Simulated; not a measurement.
# A point defect in Si: C interstitial, part 3 of 4

Aim: make a C interstitial in a supercell of 32 atoms of Si, relax it, in the charges +1, 0, and find its formation energy, moment and surroundings.

DFT LDA, scalar-relativistic, plane waves, PAW.

### Step 10. The output, continued: C interstitial, charge +0, atoms relaxed at the host's cell

The log, continued:

```text
Internal energy: -19716.288526 eV  (E = F + TS)
E sigma→0 (E₀):  -19716.288944 eV
Entropy (-TS):   -0.000836 eV (-0.025 meV/atom)
Fermi energy:    6.565866 eV
--- Per-component energies (eV) ---
  E_band       = 151.509508
  E_kinetic    = 1400.986707
  E_local      = -1081.403468  (includes V_loc(G=0)·N_el)
  E_nonlocal   = 898.207799
  E_hartree    = 305.080762
  E_xc         = -1808.304551
  E_vxc        = -1575.983702  (∫ρ·V_xc dr)
  E_paw        = -15649.415122  (= ΣΔE_a)
  E_vpaw       = -100.459404  (= ΣTr[D̂ρ^β])
  E_aug_tail   = 0.000189  (compensation charges beyond the density's cutoff)
  E_ewald      = -3784.202258
  E_core_change = 2.761416  (= ΣΔE_core)
  E_smearing   = -0.000836  (= −TS)
  E_closure    = -0.000000  (closes the sum)
  Σ components = -19716.289361   (vs F -19716.289361, Δ=0.00e0)
--- Forces (eV/Å), atoms counted from 1 ---
  atom   1  Si     0.00061607    -0.00055200     0.00022827
  atom   2  Si     0.00016475     0.00456295     0.00262309
  atom   3  Si     0.00111265    -0.00073991    -0.00082272
  atom   4  Si     0.00212737     0.00455932     0.00006018
  atom   5  Si     0.00279866    -0.00049512    -0.00126234
  atom   6  Si     0.00023155    -0.00258531    -0.00143099
  atom   7  Si     0.00150902     0.00092842     0.00212866
  atom   8  Si     0.00103509    -0.00330677    -0.00515362
  atom   9  Si     0.00146506     0.00159995     0.00290642
  atom  10  Si     0.00175133     0.00144468    -0.00296524
  atom  11  Si     0.00533284     0.00249165    -0.00285392
  atom  12  Si     0.00053290     0.00288542     0.00046370
  atom  13  Si    -0.00005506     0.00433051    -0.00497166
  atom  14  Si    -0.00086299    -0.00571691     0.00585096
  atom  15  Si     0.00097420     0.00259203    -0.00037381
  atom  16  Si     0.00137640     0.00004215    -0.00414740
  atom  17  Si    -0.00013964     0.00259154     0.00135078
  atom  18  Si     0.00093624    -0.00170118     0.00072747
  atom  19  Si    -0.00686204    -0.00394000     0.00240012
  atom  20  Si     0.00048862    -0.00186182    -0.00206094
  atom  21  Si    -0.00277810    -0.00245667     0.00059962
  atom  22  Si     0.00173676     0.00126438     0.00061664
  atom  23  Si    -0.00241475    -0.00133130    -0.00061302
  atom  24  Si    -0.00302990    -0.00110450     0.00253787
  atom  25  Si     0.00341010     0.00095485    -0.00353173
  atom  26  Si    -0.00239929     0.00129660     0.00080925
  atom  27  Si     0.00015486    -0.00234783     0.00319250
  atom  28  Si     0.00648203     0.00034857    -0.00397531
  atom  29  Si     0.00127593     0.00352888     0.00115208
  atom  30  Si     0.00320215     0.00058209    -0.00161843
  atom  31  Si     0.00035309    -0.00216000     0.00117695
  atom  32  Si    -0.00030989    -0.00228595     0.00091511
  atom  33  C     -0.02021849    -0.00339401     0.00604084
  max |Σ_I F_I| component: 2.47e-5 eV/Å
--- Band table (eV; the first three rows and the last of 14) ---
  k-point 0: bands = ["-6.5759", "-5.4201", "-3.9887", "-3.8740", "-3.8125", "-3.7642", "-3.7493", "-3.7380", "-3.6964", "-3.6757", "-3.6378", "-3.6351", "-3.6128", "-2.1856", "-1.7885", "-1.7542", "-1.6069", "-1.5842", "-1.5696", "-0.3821", "0.1265", "0.1431", "0.6490", "0.7273", "0.7351", "0.7419", "0.7532", "0.7954", "0.8132", "0.8159", "0.8529", "1.6188", "2.0854", "2.1124", "2.2514", "2.3079", "2.3803", "2.4220", "2.4249", "2.4341", "2.4975", "2.5076", "2.5222", "3.0972", "3.2453", "3.2832", "3.4528", "3.4691", "3.4895", "3.9227", "4.2321", "4.5965", "4.6935", "4.8166", "4.8970", "4.9357", "4.9477", "4.9645", "4.9972", "5.0324", "5.0416", "5.3667", "5.7634", "5.9500", "6.3248", "6.3887", "6.4440", "6.7322", "6.8524", "7.0505", "7.3561", "7.4925", "8.0168", "8.3028", "8.4485", "8.5868", "8.6216", "8.6257", "8.6707", "8.6751", "8.7110", "8.7995", "8.8121", "8.8157", "8.8589", "9.2354", "9.9910", "10.2069", "10.2109", "10.5658", "10.8361", "10.9794", "11.0017", "11.0031", "11.0134", "11.0345", "11.0830", "11.1094", "11.1240"]
[... 3 lines left out ...]
--- Relaxed structure (16 steps of the walk, 16 accepted, 0 SCFs on fresh bases) ---
  F+E_penalty+E_count = -19716.28936149 eV   max|allowed force component| = 2.022e-2 eV/Å
  atoms:
    - { symbol: Si, position: [0.2620248776246777, 0.7553920261516915, 0.7557324465680673] }
    - { symbol: Si, position: [0.0004059323708515694, 0.7346829839914794, -0.008576031920066451] }
    - { symbol: Si, position: [0.4915268052159836, 0.4858698907356519, 0.7356037390915857] }
    - { symbol: Si, position: [0.25432401015242045, 0.4924308413314378, 0.0017324400101850906] }
    - { symbol: Si, position: [0.0004767520836158057, 0.5274411470657101, 0.2572360908651813] }
    - { symbol: Si, position: [0.7464047477490886, 0.7473569413455099, 0.2387254720529705] }
    - { symbol: Si, position: [0.49143195856331723, 0.7352023096418343, 0.4861009461282503] }
    - { symbol: Si, position: [0.00039666324004777875, -0.009007851095577446, 0.735046559531791] }
    - { symbol: Si, position: [0.7464416290182649, 0.23836435097284198, 0.7475811452021744] }
    - { symbol: Si, position: [0.5093373646119292, 0.24415796578762047, -0.0049010720794543106] }
    - { symbol: Si, position: [0.22548743362103557, 0.20827528877334445, 0.20860060292284982] }
    - { symbol: Si, position: [0.0006064102490207501, 0.2568999585794146, 0.5278343485791662] }
    - { symbol: Si, position: [0.7384847501041653, 0.4937232166144203, 0.4940577001206631] }
    - { symbol: Si, position: [0.7746252322909919, -0.016998221497849353, -0.01675661881302959] }
    - { symbol: Si, position: [0.509296098507386, -0.005207974434036311, 0.24445294589782135] }
    - { symbol: Si, position: [0.25435968506693074, 0.001427802825544458, 0.49282718145801396] }
    - { symbol: Si, position: [0.25817044978683806, 0.7600796589474542, 0.5062915976924911] }
    - { symbol: Si, position: [0.00029362569234656885, 0.7435907658935869, 0.743996906494873] }
    - { symbol: Si, position: [0.47033617234692626, 0.47408979322890066, 0.47443686369350013] }
    - { symbol: Si, position: [0.25822918400185785, 0.505985427416275, 0.7604538430250237] }
    - { symbol: Si, position: [0.0002980117149090078, 0.48621655642986195, -0.0044908765202677225] }
    - { symbol: Si, position: [0.7449856894780058, 0.7281752356911081, -0.01719199409022447] }
    - { symbol: Si, position: [0.5003765616943516, 0.7445346590805688, 0.24483599880209955] }
    - { symbol: Si, position: [0.0003228894794424231, -0.004856424123703795, 0.4866296533523437] }
    - { symbol: Si, position: [0.7427918076174389, 0.24824128017356592, 0.5024900677186352] }
    - { symbol: Si, position: [0.500471156842791, 0.24456920125609394, 0.7448648405175213] }
    - { symbol: Si, position: [0.2557955436038888, 0.2379297242988158, -0.016166620603194806] }
    - { symbol: Si, position: [0.0008313702225928998, 0.3059615921070149, 0.3063224859865667] }
    - { symbol: Si, position: [0.7427114311437522, 0.5022588922613159, 0.2485798421293115] }
    - { symbol: Si, position: [0.7449291960325906, -0.01760534438774596, 0.7283508442463262] }
    - { symbol: Si, position: [0.5298687136105358, 0.0038003846516352913, 0.004114629542251169] }
    - { symbol: Si, position: [0.25579361434551856, -0.016465059248213745, 0.23832375511154075] }
    - { symbol: C, position: [6.774801648586965e-5, 0.1447260747344269, 0.1447189586850329] }
```

It took 9 min on 4 threads of Intel Xeon Platinum 8259CL at 2.50GHz (Skylake/Cascade Lake), shared host; peak memory 2 GiB.

Relaxation path:

| step | energy from step 1 (eV/cell) | largest force component (eV/Å) |
| --- | --- | --- |
| 1 | 0.0000 | 1.8839 |
| 2 | -0.5779 | 0.6722 |
| 3 | -0.7187 | 0.2313 |
| 4 | -0.7605 | 0.1657 |
| 5 | -0.7685 | 0.1103 |
| 6 | -0.8250 | 0.5817 |
| 7 | -1.0999 | 1.5290 |
| 8 | -1.5278 | 1.9837 |
| 9 | -1.9871 | 1.6439 |
| 10 | -2.3252 | 1.6118 |
| 11 | -2.7297 | 1.1574 |
| 12 | -2.9612 | 0.5150 |
| 13 | -3.1260 | 0.6197 |
| 14 | -3.1451 | 0.2728 |
| 15 | -3.1571 | 0.0723 |
| 16 | -3.1590 | 0.0202 |

Step 1 is the start.

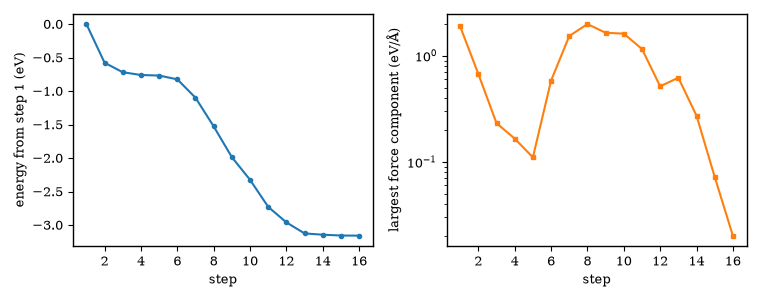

How energy and force went from step to step.

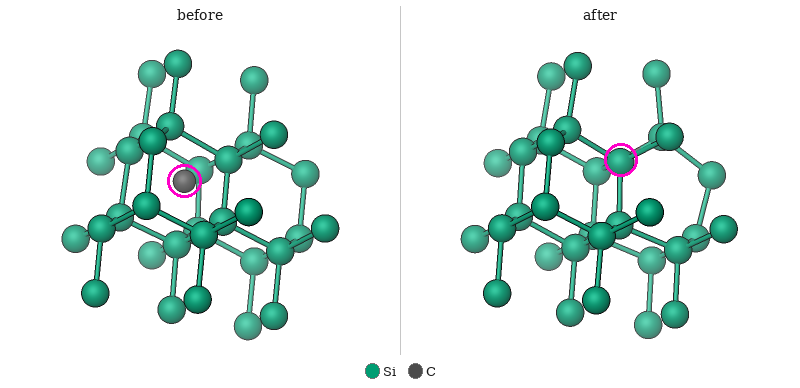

The structure before (left) and after (right), drawn at the same scale. Each atom of the cell is drawn once, at one copy chosen for all pictures, so bonds across the cell's faces may be missing.

Largest move: C33, 1.58 Å.

The maps below use the cell's axes, with the origin moved to put the defect at the centre.

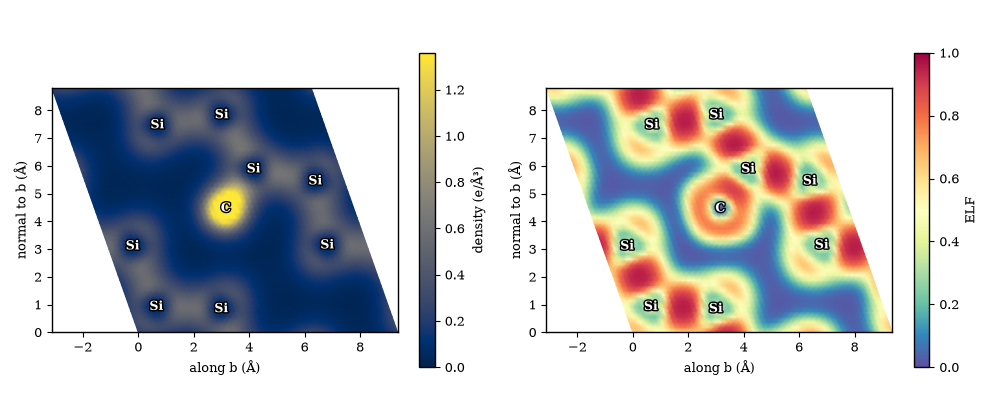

Density (left) and ELF (right) in a lattice plane of the grid's cell (edges 9.36 and 9.36 Å, at 0.489 of the third edge), which holds Si and C. Only atoms in the plane are labelled; the density scale stops at 1.36 e/Å³. Both are smooth fields of the valence electrons: close to the nuclei they are not physical.

The highest ELF values outside the cores: 0.96 on the Si–Si line, 1.2 Å from Si; 0.90 on the C–Si line, 0.9 Å from C.

### Step 11. Charge state +1

The start is the relaxed geometry of the nearest charge, nudged a little.

input.yaml

```yaml
crystal:
  lattice:
    - [-5.401942276, -5.401942276, 5.401942276]
    - [5.401942276, -5.401942276, -5.401942276]
    - [5.401942276, 5.401942276, 5.401942276]
  atoms:
    - { symbol: Si, position: [0.2620248776, 0.7553920262, 0.7557324466] }
    - { symbol: Si, position: [7.52311e-05, 0.7380743104, -0.0064686406], spin: 0.091 }
    - { symbol: Si, position: [0.4915268052, 0.4858698907, 0.7356037391] }
    - { symbol: Si, position: [0.2543240102, 0.4924308413, 0.00173244] }
    - { symbol: Si, position: [0.0004767521, 0.5274411471, 0.2572360909] }
    - { symbol: Si, position: [0.7464047477, 0.7473569413, 0.2387254721] }
    - { symbol: Si, position: [0.4914319586, 0.7352023096, 0.4861009461] }
    - { symbol: Si, position: [0.00057268, -0.0104273939, 0.7348539977], spin: 0.091 }
    - { symbol: Si, position: [0.746441629, 0.238364351, 0.7475811452] }
    - { symbol: Si, position: [0.5093373646, 0.2441579658, -0.0049010721] }
    - { symbol: Si, position: [0.2261713646, 0.2079764574, 0.2060326325], spin: 0.091 }
    - { symbol: Si, position: [0.0006064102, 0.2568999586, 0.5278343486] }
    - { symbol: Si, position: [0.7384847501, 0.4937232166, 0.4940577001] }
    - { symbol: Si, position: [0.7741065076, -0.0214050263, -0.0217097538], spin: 0.091 }
    - { symbol: Si, position: [0.5092960985, -0.0052079744, 0.2444529459] }
    - { symbol: Si, position: [0.2543596851, 0.0014278028, 0.4928271815] }
    - { symbol: Si, position: [0.2581704498, 0.7600796589, 0.5062915977] }
    - { symbol: Si, position: [-0.0003659061, 0.7428169072, 0.7419700856], spin: 0.091 }
    - { symbol: Si, position: [0.4703361723, 0.4740897932, 0.4744368637] }
    - { symbol: Si, position: [0.258229184, 0.5059854274, 0.760453843] }
    - { symbol: Si, position: [0.0002980117, 0.4862165564, -0.0044908765] }
    - { symbol: Si, position: [0.7463815152, 0.7250824937, -0.0164336688], spin: 0.091 }
    - { symbol: Si, position: [0.5003765617, 0.7445346591, 0.2448359988] }
    - { symbol: Si, position: [0.0003228895, -0.0048564241, 0.4866296534] }
    - { symbol: Si, position: [0.7427918076, 0.2482412802, 0.5024900677] }
    - { symbol: Si, position: [0.5004711568, 0.2445692013, 0.7448648405] }
    - { symbol: Si, position: [0.2587596047, 0.2390166193, -0.0143930009], spin: 0.091 }
    - { symbol: Si, position: [-0.0022787456, 0.3061756653, 0.3052964114], spin: 0.091 }
    - { symbol: Si, position: [0.7427114311, 0.5022588923, 0.2485798421] }
    - { symbol: Si, position: [0.7460267648, -0.0166780336, 0.7306206131], spin: 0.091 }
    - { symbol: Si, position: [0.5298687136, 0.0038003847, 0.0041146295] }
    - { symbol: Si, position: [0.25716532, -0.0181899869, 0.2403888373], spin: 0.091 }
    - { symbol: C, position: [0.0005687674, 0.1451961053, 0.1440689414], spin: 0.091 }
  host:
    lattice:
      - [0.0, 2.700971138, 2.700971138]
      - [2.700971138, 0.0, 2.700971138]
      - [2.700971138, 2.700971138, 0.0]
    atoms:
      - { symbol: Si, position: [0.75, 0.75, 0.75] }
      - { symbol: Si, position: [0.5, 0.5, 0.5] }
total_charge: 1
basis:
  ecutwfc: 420
  xc_grid: 2
kpoints:
  mp_grid: { grid: [3, 3, 3], shift: [0.0, 0.0, 0.0] }
hamiltonian:
  xc: lda
scf:
  occupations: { method: gaussian, width: 0.02 }
output:
  forces: true
  stress: false
  eigenvalues: true
  populations: true
  charged_corrections:
    defect_position: [0.0, 0.0, 0.0]
    epsilon: [[13.2637, 0.0, 0.0], [0.0, 13.2637, 0.0], [0.0, 0.0, 13.2637]]
  write_density: true
  write_potential: true
  elf: true
  volumetric_format: npy
magnetization:
  spin_polarized: true
relax:
  adjacent_minimum: "off"
  f_tol: 0.025
  max_steps: 45
```

Command:

```sh
> dft run input.yaml --threads 4 --pin off --max-ram 8192MiB --backend cpu --events-out ev --progress --plain --runs-dir out
```

Output, cut to the lines that bear on the results:

```text
Warning: RAYON_NUM_THREADS=4 ignored (pool sized by the plan → 4); use --threads N
[...]
[... 4 set-up lines as earlier in the session ...]
[...]
Crystal: 33 atoms, lattice volume = 630.536 Å³
[...]
relax step   3: F+E_penalty+E_count = -19722.70638382 eV  Δ(F+E_penalty+E_count) = -6.984e-3 eV  max|allowed force component| = 1.396e-2 eV/Å  Δτ_max = 0.0139 Å  (5 SCF iters, dr2 threshold 2.39e-6 eV, accepted)
[...]
SCF iter   1: F=—  HF=-19722.706384 eV  |F-HF|=—  |Δ(HF+E_count)|=         —  Δρ=3.39e-6 (↑3.39e-6 ↓3.35e-6)  dr2=3.93e-7  dr2_m=1.74e-9  M=0.774 μB ∫|m|=0.804 μB  β_m=0.30  ethr=3.00e-10  ⟨swp⟩=1.0  Hψ=6664  notcnv=0
```

(Part 3 of 4 ends here.)
